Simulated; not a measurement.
## Geometry relaxation of ZrS$_{2}$ (part 1 of 3)

ZrS$_{2}$ (slab, 6 atoms in the cell), computed with DFT PBE, scalar-relativistic, plane waves, PAW, no spin polarisation.

The structure derives from a Materials Project entry. Figures and captions count atoms from 1; the log counts them from 0 in places.

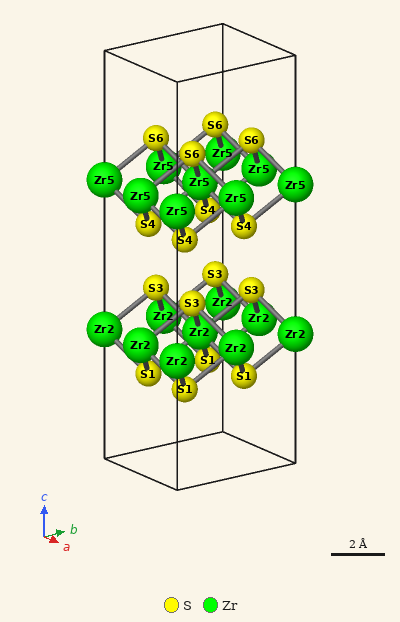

The input geometry (ball-and-stick view of the 2 × 2 repeat of the cell, with the vacuum cut short, seen slightly off an axis; atoms are numbered from 1 in the order of the input). Near neighbours in the crystal (not all of them lie inside the picture): S has 3 Zr at 2.56 Å; Zr has 6 S at 2.56 Å.

**The input**
```yaml
crystal:
  lattice:
    - [3.642112929, 0.0, 0.0]
    - [-1.8210564645, 3.15416232, 0.0]
    - [0.0, 0.0, 43.281819751]
  atoms:
    - { symbol: S, position: [0.6666666667, 0.3333333333, 0.3999347292] }
    - { symbol: Zr, position: [0.0, 0.0, 0.433693215] }
    - { symbol: S, position: [0.3333333333, 0.6666666667, 0.4673821091] }
    - { symbol: S, position: [0.6666666667, 0.3333333333, 0.5326178909] }
    - { symbol: Zr, position: [0.0, 0.0, 0.566306785] }
    - { symbol: S, position: [0.3333333333, 0.6666666667, 0.6000652708] }
  periodic: [true, true, false]
basis:
  ecutwfc: 420
kpoints:
  mp_grid: { grid: [9, 9, 1] }
hamiltonian:
  xc: pbe
scf:
  occupations: { method: gaussian, width: 0.02 }
output:
  forces: true
  stress: true
  eigenvalues: true
  write_density: true
  write_potential: true
  elf: true
  volumetric_format: npy
relax:
  adjacent_minimum: "off"
  f_tol: 0.005
  max_steps: 50
  cell: { stress_2d_tol: 0.02 }
```

Run on 2 threads of Intel Xeon @ 2.50GHz (Skylake/Cascade Lake), 32 GiB of memory available, shared host.

Command:
```bash
dft run input.yaml --threads 2 --pin off --max-ram 5120MiB --backend cpu --events-out ev --progress --plain --runs-dir out
```

**The program's output**
```
Engine: dft, x86_64-unknown-linux-gnu
Pseudopotentials: kind: paw
Pseudopotential: S, paw, valence charge 6, recommended cutoff 420 eV (normal), S.paw
Pseudopotential: Zr, paw, valence charge 12, recommended cutoff 420 eV (normal), Zr.paw
Functional definition: PBE
  parameter kappa = 0.804
  parameter beta = 0.06672455060314922
  exchange = pbe_x(kappa = kappa, mu = beta*pi^2/3)
  correlation = pbe_c(beta = beta)
Crystal: 6 atoms, lattice volume = 497.214 Å³
Basis set: ecut = 420 eV, 9565 PW (Γ), exchange–correlation on 50×50×600 points (8 copies of the dense FFT grid, shifted against one another)
Bands: 30, of which v1, the nominal top of the filled ones, is band 24 counted from 1 (23 counted from 0)
Symmetry: 12 space group operations
Space group: P-3m1 (ITA 164), of the structure as read, at distance tolerance 7.9e-5 Å
k-points: 12 of 81
Non-local potential: S, projectors of the file, l = 0: 2, l = 1: 2, l = 2: 2
Non-local potential: Zr, projectors of the file, l = 0: 3, l = 1: 2, l = 2: 2, l = 3: 2
PAW form: soft (Blöchl's): semilocal exchange-correlation on the pseudo side does not see the compensation charge
PAW one-centre angular grid: S, 110 points (default); XC on 64 Gauss nodes
PAW one-centre angular grid: Zr, 590 points (default); XC on 64 Gauss nodes
Initial density: superposition of atomic densities (neutral atoms: chi_scale 0, normalization atom), corrected by the library's trained network
Initial wavefunctions: pseudopotential atomic-orbital guess
Functional: x = pbe(κ = 0.804, μ = 0.2195149727645171), c = pbe(β = 0.06672455060314922)
SCF iter   1: F=—  HF=-11985.224793 eV  |F-HF|=—  |Δ(HF+E_count)|=         —  Δρ=9.74e-4  dr2=3.20e-2  ethr=1.77e-3  ⟨swp⟩=12.2  Hψ=2434  notcnv=0
preconditioner: auto → Resta (q_TF=auto, 1.848 Å⁻¹)  ε∞=2.7  [insulator: Δε(μ)=1.028 eV  Ē_g=7.242 eV  σ=0.020 eV  W_gap=1.00  n_scr=24 (ndim 8)  ℏωp=9.4 eV  f_vac=0.715  D(μ)=0.00/eV (n_scr^D=0)  ε∞_Penn≈2.7  vacuum switching on, ρ_ref=3.8e-3 e/Å³]
SCF iter   2: F=—  HF=-11985.223228 eV  |F-HF|=—  |Δ(HF+E_count)|=   1.57e-3  Δρ=8.96e-4  dr2=2.48e-2  ethr=6.68e-5  ⟨swp⟩=4.0  Hψ=841  notcnv=0  defer=24
SCF iter   3: F=—  HF=-11985.220543 eV  |F-HF|=—  |Δ(HF+E_count)|=   2.68e-3  Δρ=3.23e-4  dr2=5.09e-4  ethr=5.18e-5  ⟨swp⟩=2.2  Hψ=495  notcnv=0  defer=24
SCF iter   4: F=—  HF=-11985.221487 eV  |F-HF|=—  |Δ(HF+E_count)|=   9.44e-4  Δρ=1.39e-4  dr2=2.63e-4  ethr=1.06e-6  ⟨swp⟩=3.2  Hψ=808  notcnv=0  defer=24
SCF iter   5: F=—  HF=-11985.221502 eV  |F-HF|=—  |Δ(HF+E_count)|=   1.47e-5  Δρ=5.52e-5  dr2=3.22e-5  ethr=5.47e-7  ⟨swp⟩=2.6  Hψ=549  notcnv=0  defer=24
SCF iter   6: F=—  HF=-11985.221588 eV  |F-HF|=—  |Δ(HF+E_count)|=   8.62e-5  Δρ=3.64e-5  dr2=2.21e-5  ethr=6.70e-8  ⟨swp⟩=2.7  Hψ=679  notcnv=0  defer=24
SCF iter   7: F=—  HF=-11985.221585 eV  |F-HF|=—  |Δ(HF+E_count)|=   3.30e-6  Δρ=1.70e-5  dr2=4.40e-6  ethr=4.61e-8  ⟨swp⟩=2.5  Hψ=636  notcnv=0  defer=24
SCF iter   8: F=—  HF=-11985.221584 eV  |F-HF|=—  |Δ(HF+E_count)|=   2.96e-7  Δρ=2.30e-6  dr2=1.09e-7  ethr=2.08e-10  ⟨swp⟩=22.6  Hψ=4422  notcnv=0
SCF iter   9: F=-11985.221584 eV  HF=-11985.221584 eV  |F-HF|=1.05e-9  |Δ(HF+E_count)|=   1.44e-8  Δρ=4.62e-7  dr2=9.28e-10  ethr=2.08e-10  ⟨swp⟩=12.2  Hψ=2785  notcnv=0
SCF 1 converged in 9 iterations: F = -11985.221584 eV  dr2 = 9.28e-10
  greatest PAW one-centre occupation: 0.995 electrons in one spin orbital (limit 2), on the Zr atom at site 4 (counted from 0), in its partial waves of l = 0
relax step   1: F+E_penalty+E_count = -11985.22158443 eV  Δ(F+E_penalty+E_count) = +0.000e0 eV  max|allowed force component| = 8.907e-2 eV/Å  Δτ_max = 0.0000 Å  P = +2.681 N/m  Ω = 497.214 Å³  fix = [c, alpha, beta]  reactions: c +0.000 N/m  (9 SCF iters, dr2 threshold 1.00e-7 eV, accepted)
Crystal: 6 atoms, lattice volume = 512.765 Å³
Basis set: ecut = 420 eV, 10045 PW (Γ), exchange–correlation on 50×50×600 points (8 copies of the dense FFT grid, shifted against one another)
Initial density: handed on by an earlier stage of this run
Initial wavefunctions: those handed on with the density
iter 1 solved again at ethr=6.04e-4 eV; its pass at ethr=3.10e-3 eV (dr2=2.90e-1 eV) is discarded
SCF iter   1: F=—  HF=-11985.310455 eV  |F-HF|=—  |Δ(HF+E_count)|=         —  Δρ=6.99e-3  dr2=2.98e-1  ethr=6.04e-4  ⟨swp⟩=2.0  Hψ=2709  notcnv=0
preconditioner: auto → Resta (q_TF=auto, 1.838 Å⁻¹)  ε∞=2.7  [insulator: Δε(μ)=1.254 eV  Ē_g=7.164 eV  σ=0.020 eV  W_gap=1.00  n_scr=24 (ndim 8)  ℏωp=9.3 eV  f_vac=0.707  D(μ)=0.00/eV (n_scr^D=0)  ε∞_Penn≈2.7  vacuum switching on, ρ_ref=3.7e-3 e/Å³]
SCF iter   2: F=—  HF=-11985.291620 eV  |F-HF|=—  |Δ(HF+E_count)|=   1.88e-2  Δρ=3.41e-3  dr2=1.55e-1  ethr=6.04e-4  ⟨swp⟩=2.6  Hψ=572  notcnv=0
SCF iter   3: F=—  HF=-11985.279705 eV  |F-HF|=—  |Δ(HF+E_count)|=   1.19e-2  Δρ=2.49e-3  dr2=4.07e-2  ethr=3.22e-4  ⟨swp⟩=2.7  Hψ=589  notcnv=0
SCF iter   4: F=—  HF=-11985.280540 eV  |F-HF|=—  |Δ(HF+E_count)|=   8.34e-4  Δρ=9.97e-4  dr2=7.35e-3  ethr=8.49e-5  ⟨swp⟩=2.2  Hψ=674  notcnv=0  defer=12
SCF iter   5: F=—  HF=-11985.280528 eV  |F-HF|=—  |Δ(HF+E_count)|=   1.12e-5  Δρ=3.39e-4  dr2=4.74e-4  ethr=1.53e-5  ⟨swp⟩=2.7  Hψ=609  notcnv=0  defer=12
SCF iter   6: F=—  HF=-11985.280811 eV  |F-HF|=—  |Δ(HF+E_count)|=   2.83e-4  Δρ=1.51e-4  dr2=1.32e-4  ethr=9.87e-7  ⟨swp⟩=3.1  Hψ=724  notcnv=0  defer=12
SCF iter   7: F=—  HF=-11985.280761 eV  |F-HF|=—  |Δ(HF+E_count)|=   5.00e-5  Δρ=2.18e-5  dr2=2.46e-6  ethr=2.75e-7  ⟨swp⟩=2.6  Hψ=685  notcnv=0  defer=12
iter 8 did not close the SCF: its close was put off until two iterations running show no level that it waits for move by more than its bar (scf_convergence_deferred on its scf_iter line)
SCF iter   8: F=-11985.280762 eV  HF=-11985.280762 eV  |F-HF|=9.35e-8  |Δ(HF+E_count)|=   7.87e-7  Δρ=7.14e-6  dr2=2.55e-7  ethr=1.25e-9  ⟨swp⟩=20.5  Hψ=4307  notcnv=0
iter 9 did not close the SCF: its close was put off until two iterations running show no level that it waits for move by more than its bar (scf_convergence_deferred on its scf_iter line)
SCF iter   9: F=-11985.280762 eV  HF=-11985.280762 eV  |F-HF|=2.15e-9  |Δ(HF+E_count)|=   1.87e-7  Δρ=1.50e-6  dr2=2.27e-8  ethr=5.31e-10  ⟨swp⟩=10.7  Hψ=3355  notcnv=0
SCF iter  10: F=-11985.280762 eV  HF=-11985.280762 eV  |F-HF|=5.24e-10  |Δ(HF+E_count)|=   1.53e-8  Δρ=4.34e-7  dr2=1.35e-9  ethr=4.73e-11  ⟨swp⟩=9.2  Hψ=2780  notcnv=0
SCF 2 converged in 10 iterations: F = -11985.280762 eV  dr2 = 1.35e-9
relax step   2: F+E_penalty+E_count = -11985.28076222 eV  Δ(F+E_penalty+E_count) = -5.918e-2 eV  max|allowed force component| = 1.055e-1 eV/Å  Δτ_max = 0.1912 Å  P = -0.133 N/m  Ω = 512.765 Å³  energy of the carried Pulay correction = -4.395e-4 eV  fix = [c, alpha, beta]  reactions: c -0.000 N/m  (10 SCF iters, dr2 threshold 6.00e-7 eV, accepted)
Crystal: 6 atoms, lattice volume = 505.970 Å³
Basis set: ecut = 420 eV, 9889 PW (Γ), exchange–correlation on 50×50×600 points (8 copies of the dense FFT grid, shifted against one another)
iter 1 solved again at ethr=4.39e-4 eV; its pass at ethr=3.10e-3 eV (dr2=2.11e-1 eV) is discarded
SCF iter   1: F=—  HF=-11985.312607 eV  |F-HF|=—  |Δ(HF+E_count)|=         —  Δρ=5.88e-3  dr2=2.13e-1  ethr=4.39e-4  ⟨swp⟩=2.0  Hψ=2640  notcnv=0
preconditioner: auto → Resta (q_TF=auto, 1.843 Å⁻¹)  ε∞=2.7  [insulator: Δε(μ)=1.146 eV  Ē_g=7.164 eV  σ=0.020 eV  W_gap=1.00  n_scr=24 (ndim 8)  ℏωp=9.3 eV  f_vac=0.700  D(μ)=0.00/eV (n_scr^D=0)  ε∞_Penn≈2.7  vacuum switching on, ρ_ref=3.7e-3 e/Å³]
SCF iter   2: F=—  HF=-11985.301864 eV  |F-HF|=—  |Δ(HF+E_count)|=   1.07e-2  Δρ=2.85e-3  dr2=1.26e-1  ethr=4.39e-4  ⟨swp⟩=2.8  Hψ=596  notcnv=0
SCF iter   3: F=—  HF=-11985.291449 eV  |F-HF|=—  |Δ(HF+E_count)|=   1.04e-2  Δρ=2.16e-3  dr2=2.80e-2  ethr=2.62e-4  ⟨swp⟩=2.7  Hψ=632  notcnv=0
SCF iter   4: F=—  HF=-11985.291901 eV  |F-HF|=—  |Δ(HF+E_count)|=   4.51e-4  Δρ=9.51e-4  dr2=6.54e-3  ethr=5.84e-5  ⟨swp⟩=2.3  Hψ=674  notcnv=0
SCF iter   5: F=—  HF=-11985.291783 eV  |F-HF|=—  |Δ(HF+E_count)|=   1.18e-4  Δρ=2.77e-4  dr2=5.27e-4  ethr=1.36e-5  ⟨swp⟩=2.7  Hψ=563  notcnv=0
SCF iter   6: F=—  HF=-11985.291945 eV  |F-HF|=—  |Δ(HF+E_count)|=   1.63e-4  Δρ=1.02e-4  dr2=6.54e-5  ethr=1.10e-6  ⟨swp⟩=3.7  Hψ=791  notcnv=0
SCF iter   7: F=—  HF=-11985.291922 eV  |F-HF|=—  |Δ(HF+E_count)|=   2.36e-5  Δρ=1.95e-5  dr2=2.16e-6  ethr=1.36e-7  ⟨swp⟩=2.3  Hψ=664  notcnv=0
SCF iter   8: F=-11985.291922 eV  HF=-11985.291922 eV  |F-HF|=5.98e-9  |Δ(HF+E_count)|=   2.10e-7  Δρ=3.62e-6  dr2=1.32e-7  ethr=1.25e-9  ⟨swp⟩=19.3  Hψ=4206  notcnv=0
SCF 3 converged in 8 iterations: F = -11985.291922 eV  dr2 = 1.32e-7
relax step   3: F+E_penalty+E_count = -11985.29192181 eV  Δ(F+E_penalty+E_count) = -1.116e-2 eV  max|allowed force component| = 7.519e-2 eV/Å  Δτ_max = 0.1660 Å  P = +0.260 N/m  Ω = 505.970 Å³  energy of the carried Pulay correction = -2.491e-4 eV  fix = [c, alpha, beta]  reactions: c +0.000 N/m  (8 SCF iters, dr2 threshold 6.00e-7 eV, accepted)
Crystal: 6 atoms, lattice volume = 507.740 Å³
Basis set: ecut = 420 eV, 9913 PW (Γ), exchange–correlation on 50×50×600 points (8 copies of the dense FFT grid, shifted against one another)
iter 1 solved again at ethr=2.86e-5 eV; its pass at ethr=3.10e-3 eV (dr2=1.37e-2 eV) is discarded
SCF iter   1: F=—  HF=-11985.296532 eV  |F-HF|=—  |Δ(HF+E_count)|=         —  Δρ=1.53e-3  dr2=1.38e-2  ethr=2.86e-5  ⟨swp⟩=2.4  Hψ=2361  notcnv=0
preconditioner: auto → Resta (q_TF=auto, 1.841 Å⁻¹)  ε∞=2.7  [insulator: Δε(μ)=1.159 eV  Ē_g=7.138 eV  σ=0.020 eV  W_gap=1.00  n_scr=24 (ndim 8)  ℏωp=9.3 eV  f_vac=0.700  D(μ)=0.00/eV (n_scr^D=0)  ε∞_Penn≈2.7  vacuum switching on, ρ_ref=3.7e-3 e/Å³]
SCF iter   2: F=—  HF=-11985.295804 eV  |F-HF|=—  |Δ(HF+E_count)|=   7.28e-4  Δρ=7.37e-4  dr2=7.75e-3  ethr=2.86e-5  ⟨swp⟩=2.8  Hψ=610  notcnv=0
SCF iter   3: F=—  HF=-11985.295221 eV  |F-HF|=—  |Δ(HF+E_count)|=   5.83e-4  Δρ=5.54e-4  dr2=2.08e-3  ethr=1.61e-5  ⟨swp⟩=2.5  Hψ=574  notcnv=0
SCF iter   4: F=—  HF=-11985.295210 eV  |F-HF|=—  |Δ(HF+E_count)|=   1.13e-5  Δρ=2.40e-4  dr2=4.39e-4  ethr=4.33e-6  ⟨swp⟩=2.3  Hψ=557  notcnv=0
SCF iter   5: F=—  HF=-11985.295215 eV  |F-HF|=—  |Δ(HF+E_count)|=   5.61e-6  Δρ=6.41e-5  dr2=1.96e-5  ethr=9.14e-7  ⟨swp⟩=2.6  Hψ=535  notcnv=0
SCF iter   6: F=—  HF=-11985.295197 eV  |F-HF|=—  |Δ(HF+E_count)|=   1.83e-5  Δρ=1.68e-5  dr2=1.74e-6  ethr=4.09e-8  ⟨swp⟩=3.7  Hψ=797  notcnv=0
SCF iter   7: F=-11985.295197 eV  HF=-11985.295197 eV  |F-HF|=1.14e-7  |Δ(HF+E_count)|=   1.40e-7  Δρ=7.17e-6  dr2=2.36e-7  ethr=7.36e-10  ⟨swp⟩=18.4  Hψ=4164  notcnv=0
SCF 4 converged in 7 iterations: F = -11985.295197 eV  dr2 = 2.36e-7
relax step   4: F+E_penalty+E_count = -11985.29519687 eV  Δ(F+E_penalty+E_count) = -3.275e-3 eV  max|allowed force component| = 9.587e-3 eV/Å  Δτ_max = 0.0439 Å  P = +0.244 N/m  Ω = 507.740 Å³  energy of the carried Pulay correction = -2.990e-4 eV  fix = [c, alpha, beta]  reactions: c +0.000 N/m  (7 SCF iters, dr2 threshold 3.53e-7 eV, accepted)
Crystal: 6 atoms, lattice volume = 509.442 Å³
Basis set: ecut = 420 eV, 9997 PW (Γ), exchange–correlation on 50×50×600 points (8 copies of the dense FFT grid, shifted against one another)
iter 1 solved again at ethr=2.41e-5 eV; its pass at ethr=3.10e-3 eV (dr2=1.16e-2 eV) is discarded
SCF iter   1: F=—  HF=-11985.297613 eV  |F-HF|=—  |Δ(HF+E_count)|=         —  Δρ=1.43e-3  dr2=1.24e-2  ethr=2.41e-5  ⟨swp⟩=2.9  Hψ=2312  notcnv=0
preconditioner: auto → Resta (q_TF=auto, 1.840 Å⁻¹)  ε∞=2.7  [insulator: Δε(μ)=1.183 eV  Ē_g=7.131 eV  σ=0.020 eV  W_gap=1.00  n_scr=24 (ndim 8)  ℏωp=9.3 eV  f_vac=0.699  D(μ)=0.00/eV (n_scr^D=0)  ε∞_Penn≈2.7  vacuum switching on, ρ_ref=3.7e-3 e/Å³]
SCF iter   2: F=—  HF=-11985.297004 eV  |F-HF|=—  |Δ(HF+E_count)|=   6.09e-4  Δρ=6.91e-4  dr2=7.12e-3  ethr=2.41e-5  ⟨swp⟩=2.5  Hψ=579  notcnv=0
SCF iter   3: F=—  HF=-11985.296443 eV  |F-HF|=—  |Δ(HF+E_count)|=   5.62e-4  Δρ=5.20e-4  dr2=1.65e-3  ethr=1.48e-5  ⟨swp⟩=2.2  Hψ=566  notcnv=0
SCF iter   4: F=—  HF=-11985.296459 eV  |F-HF|=—  |Δ(HF+E_count)|=   1.60e-5  Δρ=2.26e-4  dr2=3.50e-4  ethr=3.44e-6  ⟨swp⟩=2.5  Hψ=595  notcnv=0
SCF iter   5: F=—  HF=-11985.296462 eV  |F-HF|=—  |Δ(HF+E_count)|=   2.96e-6  Δρ=6.63e-5  dr2=4.17e-5  ethr=7.29e-7  ⟨swp⟩=2.3  Hψ=557  notcnv=0
SCF iter   6: F=—  HF=-11985.296268 eV  |F-HF|=—  |Δ(HF+E_count)|=   1.94e-4  Δρ=1.78e-5  dr2=3.10e-6  ethr=8.69e-8  ⟨swp⟩=3.3  Hψ=712  notcnv=0
SCF iter   7: F=—  HF=-11985.296267 eV  |F-HF|=—  |Δ(HF+E_count)|=   5.02e-7  Δρ=3.41e-6  dr2=8.88e-8  ethr=6.46e-9  ⟨swp⟩=2.8  Hψ=690  notcnv=0
SCF iter   8: F=-11985.296267 eV  HF=-11985.296267 eV  |F-HF|=3.55e-9  |Δ(HF+E_count)|=   2.12e-8  Δρ=1.22e-6  dr2=9.67e-9  ethr=8.89e-11  ⟨swp⟩=16.1  Hψ=3729  notcnv=0
SCF 5 converged in 8 iterations: F = -11985.296267 eV  dr2 = 9.67e-9
relax step   5: F+E_penalty+E_count = -11985.29626743 eV  Δ(F+E_penalty+E_count) = -1.071e-3 eV  max|allowed force component| = 1.726e-2 eV/Å  Δτ_max = 0.0352 Å  P = -0.107 N/m  Ω = 509.442 Å³  energy of the carried Pulay correction = -3.467e-4 eV  fix = [c, alpha, beta]  reactions: c -0.000 N/m  (8 SCF iters, dr2 threshold 4.27e-8 eV, accepted)
Crystal: 6 atoms, lattice volume = 509.625 Å³
iter 1 solved again at ethr=9.38e-5 eV; its pass at ethr=3.10e-3 eV (dr2=4.50e-2 eV) is discarded
```

Run time: the PBE cell relaxation behind this (6 atoms in its input) took 88 s of wall time on 2 threads of Intel Xeon Platinum 8259CL (Skylake/Cascade Lake). The machine was shared, and the program was a development build.
